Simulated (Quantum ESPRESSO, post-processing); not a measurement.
# Tuning the work function of Al(100), part 2 of 2

Wanted: work-function changes of Al(100) along a row of adsorbates.

Quantum ESPRESSO 7.5; plane-wave DFT, PBE, GBRV ultrasoft pseudopotentials.

So far. Step 9 (Ground state, O overlayer): Inside the slab this potential holds the local part of the pseudopotentials, which can be repulsive at the nuclei; only its value in the vacuum has a meaning of its own. Step 10 (Projections on atomic orbitals, O overlayer): The atomic orbitals miss 1.3 % of the occupied states; for empty states the projections can miss much more.

## (11) Relaxing the ions, Cl overlayer

System of this step: Al(100), 5 layers, one monolayer of Cl on hollow sites. The cell holds 6 atoms: 5 Al and 1 Cl. Its edges and angles: a = 2.864 Å, b = 2.864 Å, c = 27.100 Å, α = 90.0°, β = 90.0°, γ = 90.0°. It derives from Al. Vacuum lies along c.

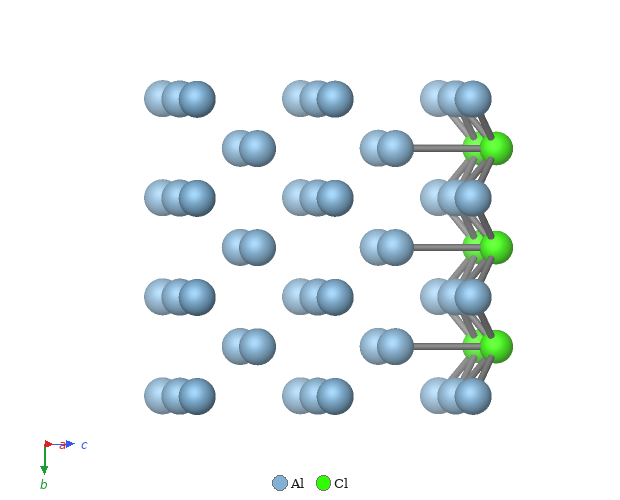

The cell of this step (aluminium light blue, chlorine green). 2×3×1 cells are drawn. Some periodic images of atoms are drawn too.

File Cl.relax.in:

```
&control
  prefix = 'Cl.relax'
  outdir = './out'
  pseudo_dir = './pseudo'
  nstep = 40
  forc_conv_thr = 0.001
  calculation = 'relax'
/
&system
  ibrav = 0
  nat = 6
  ntyp = 2
  ecutwfc = 40
  ecutrho = 200
  occupations = 'smearing'
  smearing = 'mv'
  degauss = 0.02
/
&electrons
  conv_thr = 1e-07
  mixing_beta = 0.4
  electron_maxstep = 120
  mixing_mode = 'local-TF'
/
&ions
/
ATOMIC_SPECIES
  Al  26.9815  al_pbe_v1.uspp.F.UPF
  Cl  35.4500  cl_pbe_v1.4.uspp.F.UPF
CELL_PARAMETERS angstrom
  2.86378246380552 0.00000000000000 0.00000000000000
  0.00000000000000 2.86378246380552 0.00000000000000
  0.00000000000000 0.00000000000000 27.10000000000000
ATOMIC_POSITIONS crystal
  Al  0.000000000000 0.000000000000 0.306273062731 0 0 0
  Al  0.500000000000 0.500000000000 0.380996309963 0 0 0
  Al  0.000000000000 0.000000000000 0.455719557196 0 0 0
  Al  0.500000000000 0.500000000000 0.530442804428
  Al  0.000000000000 0.000000000000 0.605166051661
  Cl  0.500000000000 0.500000000000 0.639629396203
K_POINTS automatic
  8 8 1 0 0 0
```

Started as:

```console
OMP_NUM_THREADS=1 mpirun -n 2 pw.x -nk 2 -in Cl.relax.in > Cl.relax.out
```

It took 4.8 min on 2 MPI ranks of Intel Xeon Platinum 8375C at 2.90GHz (Ice Lake), shared host; peak memory 0.46 GiB.

Relaxation path:

```tsv
step	energy less that of the first step (eV)	largest force (eV/Å)
1	0.0000	5.1999
2	-0.8894	3.9976
3	-1.4864	1.9589
4	-1.6878	0.6763
5	-1.7168	0.4263
6	-1.7289	0.4176
7	-1.7370	0.3564
8	-1.7423	0.1820
9	-1.7440	0.1731
10	-1.7459	0.1906
11	-1.7484	0.1860
12	-1.7523	0.1733
13	-1.7569	0.1456
14	-1.7592	0.0898
15	-1.7597	0.0327
16	-1.7597	0.0021
```

The atoms that moved most (Å):

```tsv
atom	dx	dy	dz	length
Cl6	0.000	0.000	0.558	0.558
Al5	0.000	0.000	-0.154	0.154
Al4	0.000	0.000	-0.050	0.050
```

Final coordinates:

```xyz
6
Lattice="2.8638 0.0000 0.0000 0.0000 2.8638 0.0000 0.0000 0.0000 27.1000" Properties=species:S:1:pos:R:3
Al    0.0000    0.0000    8.3000
Al    1.4319    1.4319   10.3250
Al    0.0000    0.0000   12.3500
Al    1.4319    1.4319   14.3253
Al    0.0000    0.0000   16.2458
Cl    1.4319    1.4319   17.8923
```

The relaxation lowers the energy by 293 meV an atom. On the free atoms the largest force ends at 0.002 eV/Å.

This step gave:

* free energy: -909.2822 eV
* Fermi energy: 1.264 eV

## (12) Self-consistent run, Cl overlayer

File Cl.esm.in:

```
&control
  prefix = 'Cl.esm'
  outdir = './out'
  pseudo_dir = './pseudo'
  calculation = 'scf'
  tprnfor = .true.
/
&system
  ibrav = 0
  nat = 6
  ntyp = 2
  ecutwfc = 40
  ecutrho = 200
  occupations = 'smearing'
  smearing = 'mv'
  degauss = 0.02
  assume_isolated = 'esm'
  esm_bc = 'bc1'
/
&electrons
  conv_thr = 1e-07
  mixing_beta = 0.4
  electron_maxstep = 120
  mixing_mode = 'local-TF'
/
ATOMIC_SPECIES
  Al  26.9815  al_pbe_v1.uspp.F.UPF
  Cl  35.4500  cl_pbe_v1.4.uspp.F.UPF
CELL_PARAMETERS angstrom
  2.86378246380552 0.00000000000000 0.00000000000000
  0.00000000000000 2.86378246380552 0.00000000000000
  0.00000000000000 0.00000000000000 27.10000000000000
ATOMIC_POSITIONS crystal
  Al  0.000000000000 0.000000000000 -0.176979020450
  Al  0.500000000000 0.500000000000 -0.102255773150
  Al  0.000000000000 0.000000000000 -0.027532525950
  Al  0.500000000000 0.500000000000 0.045358577950
  Al  0.000000000000 0.000000000000 0.116224110650
  Cl  0.500000000000 0.500000000000 0.176979020450
K_POINTS automatic
  8 8 1 0 0 0
```

Started as:

```console
OMP_NUM_THREADS=1 mpirun -n 2 pw.x -nk 2 -in Cl.esm.in > Cl.esm.out
```

Wall time 66 s (2 MPI ranks); peak memory 0.45 GiB.

This step gave:

- free energy: -909.2821 eV
- Fermi energy: -4.318 eV
- vacuum line at the lower end of the cell, over the Fermi level: 4.220 eV
- vacuum line at the upper end of the cell, over the Fermi level: 4.417 eV

The potential energy, planar mean oscillates, so the rows of the table below give means over windows of 1.98 Å about each position, cut where the curve ends. Its maxima inside the range that stand out by 2 % of the span (Å: eV): -3.8: -2.06, -1.8: -2.04, 0.2: -2.35, 2.1: -2.72, 4.1: -4.86. Its minima: -4.7: -11.8, -2.8: -12.0, -0.8: -11.9, 1.2: -12.2, 3.2: -12.8, 4.7: -18.1.

Electrostatic potential energy of an electron; zero at the Fermi level. Table of potential energy, planar mean by z; means over each step:

```tsv
z (Å)	potential energy, planar mean (eV)
-12.56	4.22
-10.58	4.22
-8.60	4.21
-6.62	3.09
-4.64	-6.60
-2.66	-6.90
-0.68	-6.93
1.30	-7.13
3.28	-8.10
5.26	-6.26
7.24	4.36
9.22	4.42
11.20	4.42
13.18	4.42
```

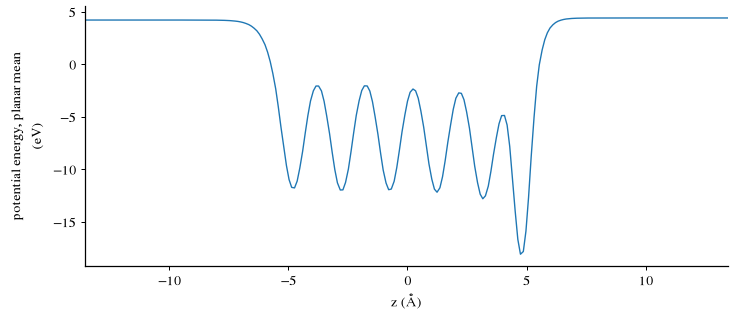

Potential energy, planar mean, plotted against z.

The covered face stands at 4.42 eV against 4.20 eV when clean.

Inside the slab this potential holds the local part of the pseudopotentials, which can be repulsive at the nuclei; only its value in the vacuum has a meaning of its own.

## (13) Projected density of states, Cl overlayer

File Cl.pdos.in:

```
&projwfc
  prefix = 'Cl.esm'
  outdir = './out'
  filpdos = 'Cl.pdos'
  Emin = -12.318
  Emax = -0.318
  DeltaE = 0.1
  ngauss = 0
  degauss = 0.01
/
```

Started as:

```console
OMP_NUM_THREADS=1 mpirun -n 2 projwfc.x -in Cl.pdos.in > Cl.pdos.out
```

It took 1.7 s on 2 MPI ranks; peak memory 0.15 GiB; 3 s of CPU time.

Numbers from this step:

```
spilling of the projection : 0.0134
```

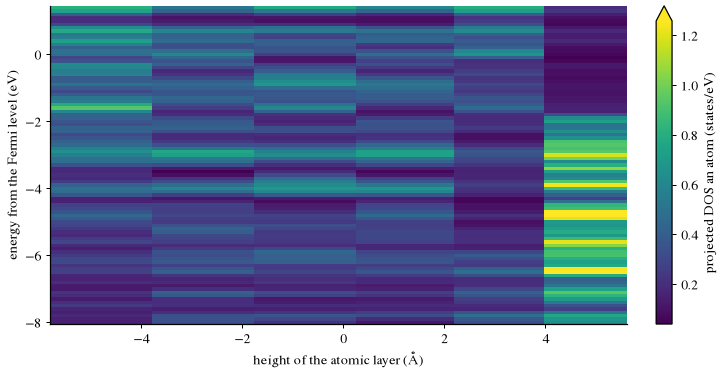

Projected DOS an atom over height of the atomic layer and energy from the Fermi level. Columns are the atomic layers from the bottom up.

The atomic orbitals miss 1.3 % of the occupied states; for empty states the projections can miss much more.

## (14) The series side by side

Against the clean face, with Pauling's electronegativity for orientation:

```tsv
overlayer	electronegativity	height over the top plane (Å)	change of work function (eV)
H	2.2	0.72	-0.29
O	3.44	0.58	-0.35
Cl	3.16	1.65	+0.22
```

All levels:

```tsv
level	covered face (eV)	bare face (eV)	CPU time (s)
clean	4.198	4.198	50.25
H	3.91	4.248	73.56
O	3.843	4.299	142.5
Cl	4.417	4.22	130.8
```

## (15) Worked from the printed numbers

Under O the faces differ by -0.46 eV. By the Helmholtz relation p = −Δφ A/180.95 = +0.0206 e Å a cell, or +0.10 D.

## (16) Summary of results

```yaml
work_function_of_the_clean_face: 4.20 eV
change_under_h: -0.29 eV
change_under_o: -0.35 eV
change_under_cl: +0.22 eV
```

In words: On a clean face of 4.20 eV the changes run from -0.35 eV (O) to +0.22 eV (Cl) (PBE, GBRV ultrasoft). Electronegativity alone doesn't order the changes: height, charge transfer and the push-back of the metal's own spill-out all enter the dipole. Of 4 overlayers planned, 3 are shown; the others were not run or did not converge. O lowers the work function although electronegative. The bare face moves by 0.10 eV over the row; it should not move at all, so the changes above are uncertain by about as much. Full 1×1 monolayers on one site are model structures; at this coverage neighbours depolarise each other, and real layers may take other sites or reconstruct. The upper layers were relaxed under PBE at the tabulated lattice constant.

Calculation against experiment:

| quantity | measured | PBE, GBRV ultrasoft, clean |
| --- | --- | --- |
| work function (clean (100) face) (eV) | 4.32 | 4.20 (-0.12 eV) |

Measured values from arxiv:1702.08515 (2017).

How well it matches: The work function is off by -0.12 eV: good agreement. The grades are ours: good and fair within 3 and 7 % for the work function. Other measurements of the same face can differ from the value quoted by 0.1 to 0.2 eV.

[Logs are printed without paths, hosts, clocks, repeated set-up lines and the standing remarks that a program may print on its own settings, such as how far it seeks lower states.]

[Hosts, paths, dates, database ids (printed as entryN), source tags and the programs' standing remarks are cut or masked in the printed files.]

[Maps of the electrostatic potential energy from the unnamed code leave out the sawtooth potential of an applied field or a dipole correction, so their vacuum need not be flat; planar profiles and work functions include it.]
